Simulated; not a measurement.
# The vacancy V_Se in ZnSe (F-43m) at charge +1, part 2 of 2

Wanted: the geometry of V_Se at charge +1 in ZnSe (F-43m), and the states that it brings. We take a cell of 54 host atoms with 1 Se taken out.

Plane-wave PAW DFT, r2SCAN and PBEsol; relaxation and single points of a defect supercell at fixed charge in a uniform background.

So far: The structure; Relaxation, r2SCAN.

### 2. Relaxation, r2SCAN (continued)

Level of this step: plane-wave PAW DFT, r2SCAN; relaxation of all atoms of a defect supercell at fixed charge in a uniform background; PAW set soft_1.

The steps of the relaxation:

```tsv
step	energy less that of the first step (eV)	largest force component (eV/Å)
1	0.0000	0.6425
2	-0.5862	0.2890
3	-0.6913	0.0619
4	-0.6882	0.0799
5	-0.6975	0.0284
6	-0.6961	0.0490
7	-0.6986	0.0077
```

Relaxation steps 4, 6 were tried and not accepted.

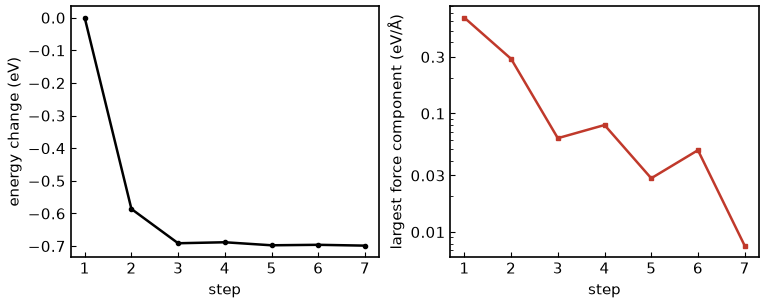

Energy and largest force along the relaxation.

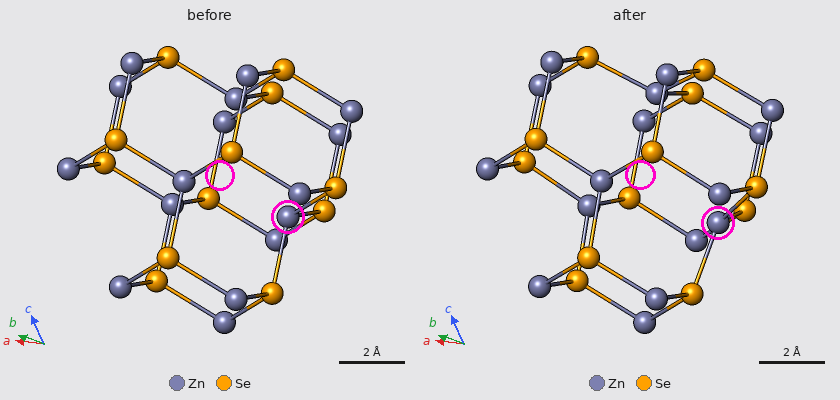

Before and after: the atoms that start within 5 Å of the centre. Zn27, which moves most, is ringed if it is among them. A ring with no atom in it marks the empty centre.

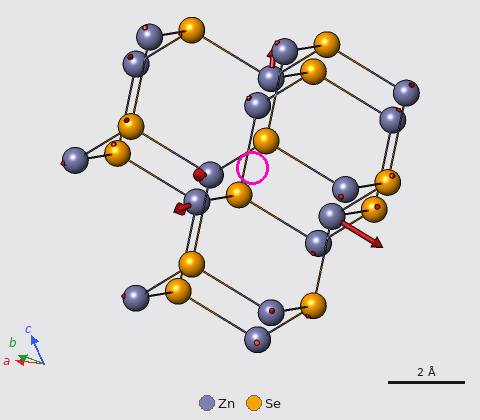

Displacements in the relaxation from the typed sites near the centre, exaggerated, the mean shift taken out; the longest in the cell stands for 0.35 Å. A ring marks the centre wherever it is empty.

The atoms that moved most (Å, from the sites as typed, ahead of the random displacement, the mean shift of all atoms taken out):

```tsv
atom	dx	dy	dz	length
Zn27	-0.204	-0.205	-0.205	0.355
Zn44	-0.087	0.108	0.109	0.176
Zn28	0.103	0.100	-0.078	0.164
Zn32	0.100	-0.075	0.097	0.158
Zn34	0.033	0.003	0.004	0.034
Zn46	0.004	0.033	0.003	0.033
Zn50	0.004	0.003	0.033	0.033
Zn17	0.029	0.011	0.011	0.033
```

The largest force component ends at 0.0077 eV/Å, within the tolerance of 0.02 eV/Å. The energy fell by 0.70 eV, counted from the randomly displaced start.

Neighbours of the ideal centre at the end:

```tsv
atom	distance (Å)
Zn32	2.613
Zn28	2.613
Zn44	2.627
Zn27	2.809
Se24	3.990
Se39	3.993
Se12	3.994
Se31	3.996
Se16	3.996
Se43	3.996
Se29	4.005
Se45	4.007
Se33	4.008
Se22	4.023
Se10	4.025
Se26	4.026
```

### 3. Levels and charges at this geometry

The relaxed structure is kept and the sampling changed to a 2×2×2 shifted mesh. This run also reports how far each state near the gap is spread, and the spin density at the nuclei.

The sampling is now a 2×2×2 shifted mesh.

Contents of qp1_M1.point/input.yaml:

```yaml
crystal:
  checkpoint: "../qp1_M1.relax.run"
  host: checkpoint
total_charge: 1
basis:
  ecutwfc: 500
  xc_grid: 2
hamiltonian:
  xc: r2scan
  pseudopotentials: { kind: paw, paw: { folder: soft_1 } }
kpoints:
  mp_grid: { grid: [2, 2, 2], shift: [0.5, 0.5, 0.5] }
magnetization:
  spin_polarized: true
  initial_magnetization: 1
  spin_locking: { lock_magnetization: hard }
scf:
  occupations: { method: fermi_dirac, width: 0.01 }
  max_iter: 100
output:
  forces: true
  eigenvalues: true
  charged_corrections:
    epsilon: 7.48
    static_epsilon: 10.54
    defect_position: [0.416667, 0.416667, 0.416667]
  eigenstates: { localisation: true }
  populations: true
  efg: {}
checkpoint:
  read: "../qp1_M1.relax.run"
  write: "../qp1_M1.point.run"
  compress: false
  write_wavefunctions: false
  write_every: 100000
```

On the command line:

```console
$ dft run input.yaml --threads 6 --pin off --max-ram 37683MiB --backend cuda --events-out ev --progress --plain --runs-dir out
```

Numbers of over 12 decimals in the logs are rounded to 6 here.

The program printed:

```text
[...]
crystal.checkpoint: the structure is that of <dir>, a `relax` run, at its step 7: its result, under r2scan at a charge of 1 e; 53 atoms read, 0 with a starting moment; crystal.structure_sha256 for this input is
[...]
concurrent solve slots: 4 of 6 are kept, ahead of what memory takes: no pass of the eigensolver takes more rounds on 4
[...]
GPU FFT provider: cuFFT
GPU libraries: cuBLAS 13.8.2, cuFFT 12.4.0, cuSOLVER 12.3.4
Crystal: 53 atoms, lattice volume = 1227.092 Å³
Basis set: ecut = 500 eV, 30923 PW (Γ), exchange–correlation on 180×180×180 points (8 copies of the dense FFT grid, shifted against one another)
Bands: 444, of which v1, the nominal top of the filled ones, is band 370 counted from 1 (369 counted from 0)
Symmetry: 1 space group operations
[...]
k-points: 4 of 8 (time reversal used)
[...]
Stability of the state it starts from, as read at its close in the collinear treatment: not read, because the mixer in use, unlike msr1, does not test its closes by its own steps (another_mixer); its run was given moments
Starting moments: Σ|m| = 1 μB on 53 of 53 sites; this step starts from the density that it was given
[...]
GPU buffer pool allocated for 729000 grid points (all kernels)
[...]
SCF iter  12: F=-232273.583907 eV  HF=-232273.583907 eV  |F-HF|=4.89e-9  |Δ(HF+E_count)|=   4.62e-8  Δρ=9.78e-7 (↑9.72e-7 ↓9.78e-7)  dr2=3.62e-8  dr2_τ=6.15e-11  dr2_m=3.74e-10  M=1.000 μB ∫|m|=1.056 μB  ethr=1.35e-11  ⟨swp⟩=4.5  Hψ=11756  notcnv=0
SCF 1 converged in 12 iterations: F = -232273.583907 eV  dr2 = 3.62e-8
[...]
this state was not tested for a lower state beside it, because the mixer in use, unlike msr1, does not test its closes by its own steps (another_mixer; see scf.mixing.algorithm and scf.lower_state_search)
SCF converged after 12 iterations
Magnetization: 1.0000 μB (370.0000 up, 369.0000 down)
Absolute magnetization: 1.0629 μB (∫|ρ↑−ρ↓|, with the PAW one-centre terms)
[...]
Per-site moments (μB) at R_I (Å): [(3.4529265998681084e-6, 1.005995), (0.00046964, 1.005995), (0.00496382, 1.008374), [... 50 left out ...]
Free energy (F): -232273.583907 eV
[...]
Internal energy: -232273.583907 eV  (E = F + TS)
E sigma→0 (E₀):  -232273.583907 eV
Fermi energy:    7.527670 (↑ 7.976424, ↓ 6.761392) eV
[...]
--- Forces (eV/Å), atoms counted from 1 ---
  atom   1  Zn    -0.03222150    -0.03301872    -0.03144047
  atom   2  Se     0.02366582     0.02390969     0.02341101
  [... 9 atoms left out ...]
  atom  12  Se     0.04564052    -0.02330195     0.00683854
  [... 3 atoms left out ...]
  atom  16  Se     0.04664784     0.00545664    -0.02260768
  [... 7 atoms left out ...]
  atom  24  Se    -0.02427157     0.04652597     0.00754370
  [... 2 atoms left out ...]
  atom  27  Zn     0.04282051     0.04111253     0.04102486
  atom  28  Zn    -0.03478700    -0.03732750     0.02530509
  [... 2 atoms left out ...]
  atom  31  Se    -0.02324863     0.00647903     0.04697153
  atom  32  Zn    -0.03695600     0.02709737    -0.03791100
  [... 6 atoms left out ...]
  atom  39  Se     0.01004270     0.04388593    -0.02272048
  [... 3 atoms left out ...]
  atom  43  Se     0.01008939    -0.02240851     0.04472791
  atom  44  Zn     0.02273199    -0.03132226    -0.03150681
  [... 9 atoms left out ...]
  max |Σ_I F_I| component: 2.51e-4 eV/Å
--- PAW observables at the nuclei: V_zz in 10²¹ V/m², potentials from the cell's mean, atoms counted from 1 ---
  [... 22 lines on atoms farther from the defect left out ...]
  atom  12  Se V_zz =    +3.391133   η = 0.2871   by run symmetry: allowed
            electrostatic potential = -4709.595079 V   contact ρ = 269612.063356 e/Å³   contact ρ_s (e/Å³): all electrons +0.471852, valence +0.440974
  [... 6 lines on atoms farther from the defect left out ...]
  atom  16  Se V_zz =    +3.386564   η = 0.2780   by run symmetry: allowed
[...]
atom  24  Se V_zz =    +3.423309   η = 0.2726   by run symmetry: allowed
[...]
atom  27  Zn V_zz =   +12.161155   η = 0.0007   by run symmetry: allowed
[...]
atom  28  Zn V_zz =    +9.491823   η = 0.0415   by run symmetry: allowed
[...]
atom  31  Se V_zz =    +3.404409   η = 0.2684   by run symmetry: allowed
[...]
atom  32  Zn V_zz =    +9.393488   η = 0.0416   by run symmetry: allowed
[...]
atom  39  Se V_zz =    +3.436239   η = 0.2888   by run symmetry: allowed
[...]
atom  43  Se V_zz =    +3.427972   η = 0.2927   by run symmetry: allowed
[...]
atom  44  Zn V_zz =    +9.724064   η = 0.0384   by run symmetry: allowed
[...]
--- Charged-cell corrections in eV (Makov–Payne, q = +1.000 e, ε = 7.480 of the electrons, 10.540 with the ions) ---
[...]
E_corr1          = +0.259677  (monopole, q²α_M/2εL)
  F Makov-Payne    = n/a  (the rows are of the electrons' constant alone; dft place-levels tells what screens the charge)
[...]
--- Band table (eV; the first three rows and the last of 8) ---
[...]
[... further k-points left out ...]
--- Löwdin populations: 53 sites ---
  site symbol       q [e]    m [muB]
     0     Zn     10.7020    -0.0000
     1     Se     17.0995     0.0019
  [... 9 atoms left out ...]
    11     Se     17.0902     0.0171
  [... 3 atoms left out ...]
    15     Se     17.0903     0.0174
  [... 7 atoms left out ...]
    23     Se     17.0903     0.0170
  [... 2 atoms left out ...]
    26     Zn     10.7768     0.0509
    27     Zn     10.8199     0.1103
  [... 2 atoms left out ...]
    30     Se     17.0903     0.0173
    31     Zn     10.8217     0.1129
  [... 6 atoms left out ...]
    38     Se     17.0901     0.0163
  [... 3 atoms left out ...]
    42     Se     17.0900     0.0164
    43     Zn     10.8156     0.1043
  [... 9 atoms left out ...]
  spilling = 0.006952 (of n_electrons = 739.000000)
```

The job ended after 29 s (1 × NVIDIA H100 80GB HBM3 with 6 threads of AMD EPYC 7R13 (Zen 3), shared host; peak memory 3.7 GiB).

In the SCF lines HF is the Harris–Foulkes energy and dr2 the Hartree energy of the density residual, in eV; the loop may stop once dr2 is under the threshold and the program's other checks hold. Hψ counts applications of the Hamiltonian.

Under r2SCAN at a 2×2×2 shifted mesh the largest force component on this structure is 0.06 eV/Å.

From eigenstates.tsv, first k-point; energies on the run's zero. The participation number counts the atoms that a state is spread over, of 53; bands count from 0.

```tsv
spin	band	energy (eV)	occupation	participation	largest share on	share
down	363	5.290	1.00	36.2	Se2	0.05
down	364	5.309	1.00	37.8	Se16	0.04
down	365	5.473	1.00	39.1	Se2	0.04
down	366	5.473	1.00	39.1	Se2	0.04
down	367	5.872	1.00	35.9	Se18	0.04
down	368	5.872	1.00	35.9	Se18	0.04
down	369	7.644	0.00	12.6	Zn32	0.15
down	370	8.625	0.00	45.6	Zn27	0.04
down	371	9.126	0.00	27.4	Zn27	0.13
down	372	9.233	0.00	33.0	Zn27	0.08
down	373	9.466	0.00	20.5	Zn44	0.16
up	364	5.301	1.00	37.8	Se31	0.04
up	365	5.466	1.00	39.0	Se2	0.04
up	366	5.466	1.00	39.0	Se2	0.04
up	367	5.865	1.00	35.6	Se18	0.04
up	368	5.866	1.00	35.6	Se18	0.04
up	369	6.986	1.00	9.8	Zn32	0.17
up	370	8.541	0.00	46.7	Zn27	0.05
up	371	9.063	0.00	17.2	Zn27	0.20
up	372	9.194	0.00	40.2	Zn27	0.06
up	373	9.283	0.00	10.8	Zn32	0.23
up	374	9.291	0.00	10.9	Zn44	0.25
```

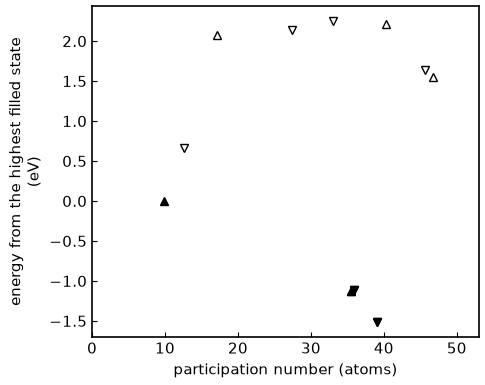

States next to the filling edge at the first k-point: energy against spread. Filled marks are occupied, open marks empty; triangles up and down are the spins.

Under r2SCAN at the first k-point of a 2×2×2 shifted mesh, the highest filled state is spin up, spread over 10 of 53 atoms, and the lowest empty one, 0.66 eV above it, is spin down, spread over 13 of 53 atoms.

Löwdin populations of the atoms near the centre, and their excess over far atoms of the same element, which can also hold differences between inequivalent host sites (the log counts sites from 0):

```tsv
atom	distance from the centre (Å)	electrons	excess
Zn32	2.61	10.822	0.116
Zn28	2.61	10.820	0.114
Zn44	2.63	10.816	0.110
Zn27	2.81	10.777	0.071
Se24	3.99	17.090	-0.008
Se39	3.99	17.090	-0.008
Se12	3.99	17.090	-0.008
Se31	4.00	17.090	-0.008
```

The atoms' spheres hold 0.26 of the 1 μB, none over 0.04 μB.

Isotropic hyperfine couplings from the contact spin densities (Fermi contact term with core polarisation, no dipolar part), the largest:

```tsv
atom	isotope	distance from the centre (Å)	contact spin density (e/Å³)	A (MHz)
Zn32	67Zn	2.61	2.32	96.4
Zn28	67Zn	2.61	2.25	93.3
Zn44	67Zn	2.63	2.08	86.4
Se33	77Se	4.01	0.540	68.5
Se29	77Se	4.01	0.532	67.5
Se45	77Se	4.01	0.514	65.2
Se16	77Se	4.00	0.478	60.7
Se31	77Se	4.00	0.476	60.5
Se12	77Se	3.99	0.472	59.9
Se24	77Se	3.99	0.470	59.6
```

### 4. Single point, PBEsol

PBEsol on the same structure is run to see how far the result rests on the functional, though not on the errors that semilocal functionals share. This run also reports how far each state near the gap is spread, and the spin density at the nuclei.

qp1_M1.pbesol/input.yaml, as its differences from qp1_M1.point/input.yaml of step 3:

```diff
@@ -5,7 +5,7 @@
 basis:
-  ecutwfc: 500
+  ecutwfc: 420
   xc_grid: 2
 hamiltonian:
-  xc: r2scan
-  pseudopotentials: { kind: paw, paw: { folder: soft_1 } }
+  xc: pbesol
+  pseudopotentials: { kind: paw, paw: { folder: soft_1 }, xc_functional: pbe }
 kpoints:
@@ -30,4 +30,3 @@
 checkpoint:
-  read: "../qp1_M1.relax.run"
-  write: "../qp1_M1.point.run"
+  write: "../qp1_M1.pbesol.run"
   compress: false
```

The program printed:

```text
[...]
GPU FFT provider: cuFFT
GPU libraries: cuBLAS 13.8.2, cuFFT 12.4.0, cuSOLVER 12.3.4
Crystal: 53 atoms, lattice volume = 1227.092 Å³
Basis set: ecut = 420 eV, 23973 PW (Γ), exchange–correlation on 162×162×162 points (8 copies of the dense FFT grid, shifted against one another)
Bands: 444, of which v1, the nominal top of the filled ones, is band 370 counted from 1 (369 counted from 0)
Symmetry: 1 space group operations
[...]
k-points: 4 of 8 (time reversal used)
[...]
Starting moments: Σ|m| = 1 μB on 53 of 53 sites
[...]
GPU buffer pool allocated for 531441 grid points (all kernels)
[...]
SCF iter   1: F=—  HF=-229663.189545 eV  |F-HF|=—  |Δ(HF+E_count)|=         —  Δρ=3.22e-2 (↑3.07e-2 ↓3.22e-2)  dr2=3.02e1  dr2_m=4.67e-2  M=1.000 μB ∫|m|=1.009 μB  β_m=0.30  ethr=3.10e-3  ⟨swp⟩=5.1  Hψ=13446  notcnv=0  defer=329
[...]
E_corr1          = +0.259677  (monopole, q²α_M/2εL)
[...]
--- Band table (eV; the first three rows and the last of 8) ---
[...]
[... further k-points left out ...]
--- Löwdin populations: 53 sites ---
  site symbol       q [e]    m [muB]
     0     Zn     10.7427     0.0000
     1     Se     17.0421     0.0024
[...]
11     Se     17.0332     0.0188
[...]
15     Se     17.0333     0.0191
[...]
23     Se     17.0333     0.0188
[...]
26     Zn     10.8197     0.0543
    27     Zn     10.8596     0.1041
  [... 2 atoms left out ...]
    30     Se     17.0333     0.0190
    31     Zn     10.8613     0.1063
  [... 6 atoms left out ...]
    38     Se     17.0331     0.0181
  [... 3 atoms left out ...]
    42     Se     17.0331     0.0181
    43     Zn     10.8558     0.0990
  [... 9 atoms left out ...]
  spilling = 0.007455 (of n_electrons = 739.000000)
[key lines of the parts left out:]
SCF converged after 12 iterations
Magnetization: 1.0000 μB (370.0000 up, 369.0000 down)
Free energy (F): -229653.415662 eV
Fermi energy:    7.450544 (↑ 7.821273, ↓ 6.738953) eV
```

Elapsed: 20 s, on 1 × NVIDIA H100 80GB HBM3 with 6 threads; peak memory 3.1 GiB; 92 s of CPU time.

Under PBEsol at a 2×2×2 shifted mesh the largest force component on this structure is 0.07 eV/Å.

The atoms' spheres hold 0.26 of the 1 μB, none over 0.03 μB.

Contact couplings A = (2/3) μ0 ge μB gN μN ρs / (2S h), for each element's most abundant magnetic isotope:

```tsv
atom	isotope	distance from the centre (Å)	contact spin density (e/Å³)	A (MHz)
Zn32	67Zn	2.61	2.20	91.2
Zn28	67Zn	2.61	2.13	88.6
Zn44	67Zn	2.63	1.99	82.7
Se33	77Se	4.01	0.577	73.2
Se29	77Se	4.01	0.570	72.3
```

From the caveats of place-levels on the r2SCAN run of this state at a 2×2×2 shifted mesh, each cut to its opening words:

- charge +1 (1 μB): flagged: stability check not made

### 5. Summary of results

```json
{
 "charge": "+1",
 "total moment": "1.00 μB, locked in the input",
 "energy gained in the first finished relaxation of this state as set up": "0.70 eV, from the randomly displaced start",
 "largest displacement from the ideal sites (r2SCAN)": "0.35 Å",
 "atoms nearest to the centre (r2SCAN)": "Zn 2.61, Zn 2.61, Zn 2.63, Zn 2.81, Se 3.99, Se 3.99, Se 3.99, Se 4.00, Se 4.00, Se 4.00, Se 4.01, Se 4.01, Se 4.01, Se 4.02 Å",
 "highest filled state at the first k-point (r2SCAN, 2×2×2 shifted mesh)": "spin up, spread over 10 of 53 atoms",
 "lowest empty state at the first k-point (r2SCAN, 2×2×2 shifted mesh)": "0.66 eV above it, spin down, spread over 13 of 53 atoms",
 "largest contact hyperfine coupling (r2SCAN, 2×2×2 shifted mesh)": "96 MHz (67Zn, Zn32)",
 "states at the filling edge (PBEsol, 2×2×2 shifted mesh)": "highest filled above lowest empty"
}
```

What this shows: At charge +1 the cell relaxes by 0.70 eV from its start (a figure that depends in part on that start) in its first finished relaxation; after the last one (r2SCAN) atoms stand up to 0.35 Å from the ideal sites; at the first k-point (r2SCAN, 2×2×2 shifted mesh) the highest filled state is spread over 10 of 53 atoms and the lowest empty one lies 0.66 eV above it. place-levels (r2SCAN) holds charge +1 at 1 μB, and puts (+2/+1) at 1.53 eV (no change of the lowest state) and (+1/0) at 0.74 eV (no change of the lowest state) above the valence top, with a gap of 1.86 eV. The energy fell by 0.699 eV from the randomly displaced start; against the sites as typed, Zn27 ends farthest off, by 0.35 Å, once the mean shift is taken out. Against a neutral run at the same places, place-levels reads the difference in charge as narrow (0.53 Å where it is widest against the cell, wide from 1.70 Å); the carrier so read can be that of either run. Under PBEsol at a 2×2×2 shifted mesh, the highest filled level lies above the lowest empty one, over k-points or spin channels, under a smearing of 0.01 eV. What this leaves open (r2SCAN results): r2SCAN makes the gap too small and tends to spread out bound carriers.

[Logs are printed without paths, hosts, clocks, repeated set-up lines and the standing remarks that a program may print on its own settings, such as how far it seeks lower states.]

[Hosts, paths, dates, database ids (printed as entryN), source tags and the programs' standing remarks are cut or masked in the printed files.]

[A defect's name tells the site on which it was built; relaxed atoms can leave that site.]

[For some hosts the program warned that the k-mesh of the response run may be too coarse for force constants and the static dielectric constant; such warnings are not shown here.]
